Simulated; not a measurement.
# ε₂ of MoS₂ by PBEsol, PBE and LDA

MoS₂ in the hexagonal space group P6₃/mmc; a = 3.169 Å and c = 12.324 Å. The same cell was run with PBEsol, PBE and LDA on 12 × 12 × 3 k-points with the bands interpolated in between, for independent particles. The plot shows ε₂ for a field across the optic axis.

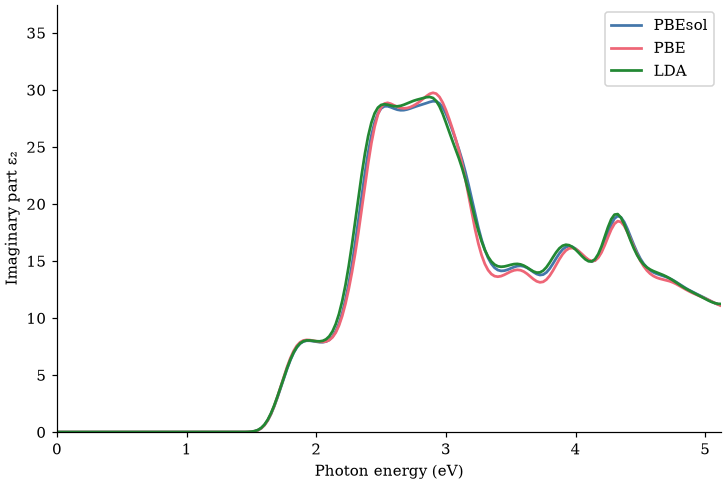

| functional | smallest vertical gap (eV) | ε∞, field across the optic axis | one peak of ε₂ (eV) |
| --- | --- | --- | --- |
| PBEsol | 1.65 | 16.34 | 2.9 |
| PBE | 1.65 | 16.18 | 2.9 |
| LDA | 1.65 | 16.49 | 2.9 |

The vertical gaps agree to within 0.01 eV. Local fields are left out. With PBEsol the smallest gap of all, 0.84 eV, is indirect; the weak absorption that sets in there needs phonons and is missing here. All of these functionals as a rule give too small a gap.

Values given without a source come from calculations.

Run times and hardware (SCF, optical response and bands, MoS2, 6 atoms, k-mesh 8×8×2, cutoff 420 eV, dense mesh 12×12×3), all on 4 threads of Intel Xeon at 2.70GHz, shared host:

| level | wall time |
| --- | --- |
| PBEsol | 71 s |
| LDA | 76 s |
| PBE | 73 s |
